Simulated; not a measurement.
# Where V_B-V_O puts its levels in the gap of GaBO3 (R-3c), part 2 of 2

Wanted: the transition levels of a complex in GaBO3 (R-3c), from a cell of 80 host atoms with 1 B and 1 O taken out.

Place-levels on PBEsol runs: charge-transition levels and formation energies with image-charge correction and potential alignment at the atomic sites.

So far: Set-up; What was run first.

## Step 3: place-levels, PBEsol

A charged cell interacts with its images and the background, and its potential has another zero than the host's. place-levels removes the first by a point-charge model, screened by the static dielectric constant since the ions have relaxed around the charge, and the second by comparing potentials at atoms far from the defect.

The host is a run of the defect-free crystal in the same cutoffs, grids and k-points, so that basis and sampling errors cancel in part in the differences. Its band edges come from a run of the primitive cell that searches the zone for them. Chemical potentials are energies per atom of B (alpha-rhombohedral (B12)) and O (O2 molecule), run with the same functional and cutoff.

Contents of levels.point.yaml:

```yaml
host:
  run: host.point.run
  levels_from: { run: edges.point.run }
states: [qm2_M1.point.run, qm1.point.run, qm1_M2.point.run, q0_M1.point.run, qp1.point.run, qp1_M2.point.run]
geometry_from:
  qm2_M1.point.run: qm2_M1.relax.run
  qm1.point.run: qm1.relax.run
  qm1_M2.point.run: qm1_M2.relax.run
  q0_M1.point.run: q0_M1.relax.run
  qp1.point.run: qp1.relax.run
  qp1_M2.point.run: qp1_M2.relax.run
  host.point.run: host.relax.run
chemical_potentials:
  B:
    energy: -152.668189
    dataset: "<sha256 of the dataset>"
  O:
    energy: -558.282649
    dataset: "<sha256 of the dataset>"
epsilon: [3.9, 3.9, 3.48]
static_epsilon: [10.39, 10.39, 11.08]
vertical:
  - { from: qm2_M1.point.run, to: qm2_M1.point_neutral.run }
  - { from: qm1.point.run, to: qm1.point_neutral.run }
  - { from: qm1_M2.point.run, to: qm1_M2.point_neutral.run }
  - { from: qp1.point.run, to: qp1.point_neutral.run }
  - { from: qp1_M2.point.run, to: qp1_M2.point_neutral.run }
```

Command:

```console
$ dft place-levels levels.point.yaml -- --threads 4 --pin off --max-ram 14131MiB
```

The log of the run:

```text
[... repeated set-up lines and file paths are left out, and long positions are rounded to six places ...]
(+1/0) 1.289 eV above the valence edge, 2.877 eV under the conduction edge
(0/-1) 1.810 eV above the valence edge, 2.356 eV under the conduction edge
(-1/-2) 4.069 eV above the valence edge, 0.097 eV under the conduction edge
formation energy of charge +1: +8.374 eV with the Fermi level at the valence edge
formation energy of charge 0: +9.663 eV with the Fermi level at the valence edge
formation energy of charge -1: +11.473 eV with the Fermi level at the valence edge
formation energy of charge -2: +15.542 eV with the Fermi level at the valence edge
vertical -2 to 0: no energy, since no alignment is typed
  the change from vertical[0].from (qm2_M1.point.run) to vertical[0].to (qm2_M1.point_neutral.run): by its potential at epsilon [3.9, 3.9, 3.48] it stands at 0.624 0.546 0.204, with an rms radius of about 2.8 Å (1.5 1.7 1.7 Å across the planes of the cell's [...]
vertical -1 to 0: no energy, since no alignment is typed
  the change from vertical[1].from (qm1.point.run) to vertical[1].to (qm1.point_neutral.run): by its potential at epsilon [3.9, 3.9, 3.48] it stands at 0.625 0.714 0.036, with an rms radius of about 2.5 Å (2.1 1.0 1.0 Å across the planes of the cell's [...]
vertical -1 to 0: no energy, since no alignment is typed
  the change from vertical[2].from (qm1_M2.point.run) to vertical[2].to (qm1_M2.point_neutral.run): by its potential at epsilon [3.9, 3.9, 3.48] it stands at 0.625 0.388 0.362, with an rms radius of about 1.8 Å (1.0 1.0 1.0 Å across the planes of the cell's [...]
vertical +1 to 0: no energy, since no alignment is typed
  the change from vertical[3].from (qp1.point.run) to vertical[3].to (qp1.point_neutral.run): by its potential at epsilon [3.9, 3.9, 3.48] it stands at 0.701 0.557 0.157, with an rms radius of about 3.7 Å (2.4 1.9 2.1 Å across the planes of the cell's [...]
vertical +1 to 0: no energy, since no alignment is typed
  the change from vertical[4].from (qp1_M2.point.run) to vertical[4].to (qp1_M2.point_neutral.run): by its potential at epsilon [3.9, 3.9, 3.48] it stands at 0.619 0.721 0.030, with an rms radius of about 2.1 Å (1.6 1.0 1.1 Å across the planes of the cell's [...]
  edges by pbesol of host.levels_from (edges.point.run), its mesh sampled to repeats of 32.09 Å (the valence edge +0.043 eV and the conduction edge -0.057 eV from those of the host's own run), gap 4.166 eV; the host is sampled to repeats of 18.34 Å
  the defect's cells are sampled to repeats of 18.34 Å, like sampling
  charge +1: -88595.8336 eV with its correction of -0.167 eV, at epsilon [10.39, 10.39, 11.08], aligned at sites: -0.3870 eV, mean over 34 atomic sites at or beyond 4.58 Å from the defect at [0.6250, 0.5497, 0.2003], with -0.049898 for the charge's moments [...]
  charge 0: +0.000 eV for its dipole among its images, +0.000 omitted
  charge -1: -88577.5146 eV with its correction of +0.518 eV, at epsilon [10.39, 10.39, 11.08], aligned at sites: -0.2973 eV, mean over 34 atomic sites at or beyond 4.58 Å from the defect at [0.6250, 0.5497, 0.2003], with +0.000000 for the charge's moments [...]
  charge -2: -88565.8354 eV with its correction of +1.275 eV, at epsilon [10.39, 10.39, 11.08], aligned at sites: -0.1966 eV, mean over 34 atomic sites at or beyond 4.58 Å from the defect at [0.6250, 0.5497, 0.2003], with +0.054115 for the charge's moments [...]
  charge +1: states[5] (qp1_M2.point.run) stands 0.900 eV higher, with a moment of 2.00 μB against 0.00
  states[5] (qp1_M2.point.run): levels filled in part (TS 0.007 eV): its energy is of no whole electron's
  charge -1: states[2] (qm1_M2.point.run) stands 2.056 eV higher, with a moment of 2.00 μB against 0.00
  of states[4] (qp1.point.run): it parts from the run at its places by a charge that spreads by about 2.4 Å along one vector (1.3 Å or more is wide), by its potential at epsilon [3.9, 3.9, 3.48], taken for that of held ions (one typed too small widens it), [...]
  of states[3] (q0_M1.point.run): its displacements don't fall off away from the defect: farther atoms stand 0.053 Å off the host's places. [...]
  of states[1] (qm1.point.run): it parts from the run at its places by a charge that spreads by about 2.1 Å along one vector (1.3 Å or more is wide), by its potential at epsilon [3.9, 3.9, 3.48], taken for that of held ions (one typed too small widens it), [...]
  of states[0] (qm2_M1.point.run): it parts from the run at its places by a charge that spreads by about 1.7 Å along one vector (1.3 Å or more is wide), by its potential at epsilon [3.9, 3.9, 3.48], taken for that of held ions (one typed too small widens it), [...]
  of states[5] (qp1_M2.point.run): it parts from the run at its places by a charge that spreads by about 1.6 Å along one vector (1.3 Å or more is wide), by its potential at epsilon [3.9, 3.9, 3.48], taken for that of held ions (one typed too small widens it), [...]
  of states[2] (qm1_M2.point.run): the host's ions (past the first shell or, of a walk that freed a part, those that it held) aren't shown at rest: they stand up to 0.117 Å off their sites, 0.87 of a continuum's relaxation, the totals under the two constants [...]
  of vertical[0].from (qm2_M1.point.run): its displacements don't fall off away from the defect: farther atoms stand 0.017 Å off the host's places. [...]
  of vertical[0].to (qm2_M1.point_neutral.run): its displacements don't fall off away from the defect: farther atoms stand 0.017 Å off the host's places. [...]
  of vertical[1].from (qm1.point.run): its displacements don't fall off away from the defect: farther atoms stand 0.051 Å off the host's places. [...]
  of vertical[1].to (qm1.point_neutral.run): its displacements don't fall off away from the defect: farther atoms stand 0.051 Å off the host's places. [...]
  of vertical[2].from (qm1_M2.point.run): its displacements don't fall off away from the defect: farther atoms stand 0.017 Å off the host's places. [...]
  of vertical[2].to (qm1_M2.point_neutral.run): its displacements don't fall off away from the defect: farther atoms stand 0.017 Å off the host's places. [...]
  of vertical[3].from (qp1.point.run): its displacements don't fall off away from the defect: farther atoms stand 0.043 Å off the host's places. [...]
  of vertical[3].to (qp1.point_neutral.run): its displacements don't fall off away from the defect: farther atoms stand 0.043 Å off the host's places. [...]
  vertical[4].from (qp1_M2.point.run): levels filled in part (TS 0.007 eV): its energy is of no whole electron's
  of vertical[4].from (qp1_M2.point.run): its displacements don't fall off away from the defect: farther atoms stand 0.046 Å off the host's places. [...]
  of vertical[4].to (qp1_M2.point_neutral.run): its displacements don't fall off away from the defect: farther atoms stand 0.046 Å off the host's places. [...]
```

It took 0.87 s on 4 threads of Arm Neoverse V1, shared host.

Levels between the charges placed, in eV above the valence top:

|  | gap (eV) | (+1/0) | (0/−1) | (−1/−2) |
| --- | --- | --- | --- | --- |
| PBEsol | 4.17 | 1.29 | 1.81 | 4.07 |

Corrections by state:

| charge | moment (μB) | image terms and alignment (eV) | band filling (eV) | ε used | over the lowest of its charge, as the program ranks them, band filling apart (eV) |
| --- | --- | --- | --- | --- | --- |
| +1 | 0.0 | -0.167 | - | principal values (10.39, 10.39, 11.08) | 0.000 |
| 0 | 1.0 | 0.000 | - | - | 0.000 |
| −1 | 0.0 | 0.518 | - | principal values (10.39, 10.39, 11.08) | 0.000 |
| −2 | 1.0 | 1.275 | - | principal values (10.39, 10.39, 11.08) | 0.000 |
| +1 | 2.0 | -0.160 | - | principal values (10.39, 10.39, 11.08) | 0.900 |
| −1 | 2.0 | 0.485 | - | principal values (10.39, 10.39, 11.08) | 2.056 |

The charged structures listed were also run neutral, and place-levels reads from each pair, by the potential or the spins, how wide the charge is by which they differ; that can be the carrier of either run.

| charge | rms radius (Å) | spread where it is widest against the cell (Å) | wide from (Å) | reading |
| --- | --- | --- | --- | --- |
| +1 | 3.7 | 2.41 | 1.32 | wide |
| −1 | 2.5 | 2.10 | 1.32 | wide |
| −2 | 2.8 | 1.71 | 1.32 | wide |

The neutral runs of these pairs need not share the spin of the lowest neutral state, and very wide values only mean spread over the cell.

From the program's caveats on the states, each cut to its opening words:

- charge +1: it parts from the run at its places by a charge that spreads by about 2.4 Å along one vector (1.3 Å or more is wide), by its potential at epsilon [3.9, 3.9, [...]
- charge +1: the far atoms show a dipole or second moment of the defect's charge, for which the correction takes or leaves out 0.117 eV: further moments aren't read, and [...]
- charge +1: its displacements don't fall off away from the defect: farther atoms stand 0.043 Å off the host's places
- charge 0 (1 μB): its displacements don't fall off away from the defect: farther atoms stand 0.053 Å off the host's places
- charge −1: it parts from the run at its places by a charge that spreads by about 2.1 Å along one vector (1.3 Å or more is wide), by its potential at epsilon [3.9, 3.9, [...]
- charge −1: its displacements don't fall off away from the defect: farther atoms stand 0.051 Å off the host's places
- charge −2 (1 μB): it parts from the run at its places by a charge that spreads by about 1.7 Å along one vector (1.3 Å or more is wide), by its potential at epsilon [3.9, 3.9, [...]
- charge −2 (1 μB): the far atoms show a dipole or second moment of the defect's charge, for which the correction takes or leaves out 0.108 eV: further moments aren't read, and [...]
- charge −2 (1 μB), −1 (2 μB): its displacements don't fall off away from the defect: farther atoms stand 0.017 Å off the host's places
- charge +1 (2 μB): it parts from the run at its places by a charge that spreads by about 1.6 Å along one vector (1.3 Å or more is wide), by its potential at epsilon [3.9, 3.9, [...]
- charge +1 (2 μB): its displacements don't fall off away from the defect: farther atoms stand 0.046 Å off the host's places
- charge −1 (2 μB): the host's ions (past the first shell or, of a walk that freed a part, those that it held) aren't shown at rest: they stand up to 0.117 Å off their sites, 0.87 [...]
- charge −1 (2 μB): its moments are held at its close (magnetization.spin_locking), by a field of 1.001 eV a Bohr magneton, and its energy and levels are of the state that this [...]

Chemical potentials of the elements' reference phases, run alike. Formation energy by charge state (elemental references; gap 4.17 eV):

| charge | at valence top (eV) | at conduction bottom (eV) | correction included (eV) |
| --- | --- | --- | --- |
| +1 | 8.37 | 12.54 | -0.17 |
| 0 | 9.66 | 9.66 | 0.00 |
| −1 | 11.47 | 7.31 | 0.52 |
| −2 | 15.54 | 7.21 | 1.27 |

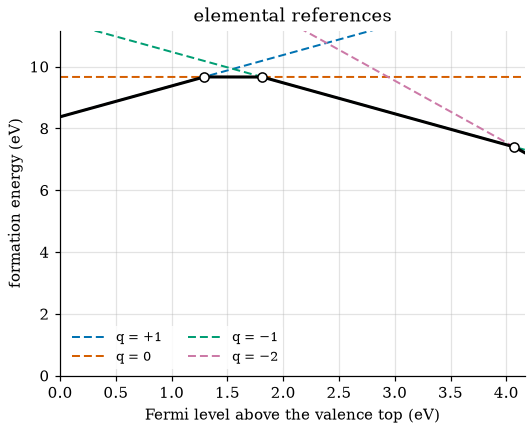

Formation energy against Fermi level; the thick line follows the lowest charge state and circles mark the transition levels.

## Step 4: The same at the relaxations' own k-points

The relaxations' own energies give the levels at their sampling, for comparison.

Contents of levels.relax_mesh.yaml:

```yaml
host:
  run: host.relax.run
  levels_from: { run: edges.relax.run }
states: [qm2_M1.relax.run, qm1.relax.run, qm1_M2.relax.run, q0_M1.relax.run, qp1.relax.run, qp1_M2.relax.run]
chemical_potentials:
  B:
    energy: -152.668189
    dataset: "<sha256 of the dataset>"
  O:
    energy: -558.282649
    dataset: "<sha256 of the dataset>"
```

Command:

```console
$ dft place-levels levels.relax_mesh.yaml -- --threads 4 --pin off --max-ram 14131MiB
```

The log of the run:

```text
(+1/0) 1.296 eV above the valence edge, 2.870 eV under the conduction edge
(0/-1) 1.879 eV above the valence edge, 2.287 eV under the conduction edge
(-1/-2) 3.868 eV above the valence edge, 0.298 eV under the conduction edge
formation energy of charge +1: +8.254 eV with the Fermi level at the valence edge
formation energy of charge 0: +9.550 eV with the Fermi level at the valence edge
formation energy of charge -1: +11.429 eV with the Fermi level at the valence edge
formation energy of charge -2: +15.297 eV with the Fermi level at the valence edge
  edges by pbesol of host.levels_from (edges.relax.run), its mesh sampled to repeats of 32.09 Å (the valence edge +0.028 eV and the conduction edge -0.061 eV from those of the host's own run), gap 4.166 eV; the host is sampled to repeats of 9.17 Å
[... the lines on each state left out ...]
```

The job ended after 0.26 s (4 threads).

Levels between neighbouring charges, in eV above the valence top:

|  | gap (eV) | (+1/0) | (0/−1) | (−1/−2) |
| --- | --- | --- | --- | --- |
| one point at (¼, ¼, ¼) | 4.17 | 1.30 | 1.88 | 3.87 |
| a 2×2×2 shifted mesh | 4.17 | 1.29 | 1.81 | 4.07 |

Going from one point at (¼, ¼, ¼) to a 2×2×2 shifted mesh moves the levels that carry no band-filling term by up to 0.20 eV and formation energies against the elements by up to 0.24 eV.

## Step 5: Another choice

The levels are placed again with one choice changed, to see how much they rest on it.

levels.try0.yaml is levels.point.yaml with these lines changed:

```diff
-static_epsilon: [10.39, 10.39, 11.08]
+static_epsilon: [3.9, 3.9, 3.48]
```

Command:

```console
$ dft place-levels levels.try0.yaml -- --threads 4 --pin off --max-ram 14131MiB
```

The log of the run:

```text
(+1/0) 1.078 eV above the valence edge, 3.088 eV under the conduction edge
(0/-1) 2.051 eV above the valence edge, 2.115 eV under the conduction edge
(-1/-2) 4.642 eV above the valence edge (+4.902 eV without the band-filling correction), in the conduction band
formation energy of charge +1: +8.586 eV with the Fermi level at the valence edge
formation energy of charge 0: +9.663 eV with the Fermi level at the valence edge
formation energy of charge -1: +11.714 eV with the Fermi level at the valence edge
formation energy of charge -2: +16.356 eV with the Fermi level at the valence edge
vertical -2 to 0: no energy, since no alignment is typed
vertical -1 to 0: no energy, since no alignment is typed
vertical -1 to 0: no energy, since no alignment is typed
vertical +1 to 0: no energy, since no alignment is typed
vertical +1 to 0: no energy, since no alignment is typed
[...]
[... the lines on each state left out ...]
```

Wall time 0.86 s (4 threads of Arm Neoverse V1, shared host).

The change: the electronic dielectric constant for relaxed ions.

Levels in eV above the valence top; the changed ones are not the defect's:

|  | gap (eV) | (+1/0) | (0/−1) | (−1/−2) |
| --- | --- | --- | --- | --- |
| changed | 4.17 | 1.08 | 2.05 | 4.64 |
| as set up | 4.17 | 1.29 | 1.81 | 4.07 |

The largest shift is 0.57 eV, band-filling terms included.

## Step 6: Outcome

```json
{"gap of the host": "4.17 eV (PBEsol)", "level (plus 1/0)": "1.29 eV above the valence top", "level (0/minus 1)": "1.81 eV above the valence top", "level (minus 1/minus 2)": "4.07 eV above the valence top", "lowest of the charges placed, just above the valence top (0.02 eV)": "+1", "lowest of the charges placed, just below the conduction bottom (0.02 eV)": "−2", "lowest formation energy at mid-gap of the charges run, elemental references": "9.39 eV"}
```

What this shows: Of the charges placed (−2, −1, 0 and +1), the lowest changes at 1.29 eV (+1/0), 1.81 eV (0/−1) and 4.07 eV (−1/−2) above the valence top, in a gap of 4.17 eV. (−1/−2) lies nearer to a band edge than the share of the finite-size correction in it (0.76 eV), and that correction holds for a localised charge alone. (−1/−2) lies 0.10 eV from a band edge, less than the doubt on such levels. Charges above +1 and below −2 were not placed, so these runs say nothing of levels that involve them. States placed: +1 at 0 μB and 2 μB; 0 at 1 μB; −1 at 0 μB and 2 μB; −2 at 1 μB. Other spin states or structures, where not listed, weren't placed. Going from one point at (¼, ¼, ¼) to a 2×2×2 shifted mesh moves the levels that carry no band-filling term by up to 0.20 eV and formation energies against the elements by up to 0.24 eV. What this leaves open: PBEsol makes the gap too small and tends to spread out bound carriers; where a gas molecule sets a chemical potential or the host's formation energy, its binding is uncorrected; force components of up to 0.20 eV/Å remain in a run at the final settings.

[Logs are printed without paths, hosts, clocks, repeated set-up lines and the standing remarks that a program may print on its own settings, such as how far it seeks lower states.]

[Hosts, paths, dates, database ids (printed as entryN), source tags and the programs' standing remarks are cut or masked in the printed files.]

[Where a table of states has a column of steps, it counts the stored structures, which are thinned; the runs took as many ionic steps or more.]

[A defect's name tells the site on which it was built; relaxed atoms can leave that site.]

[For some hosts the program warned that the k-mesh of the response run may be too coarse for force constants and the static dielectric constant; such warnings are not shown here.]
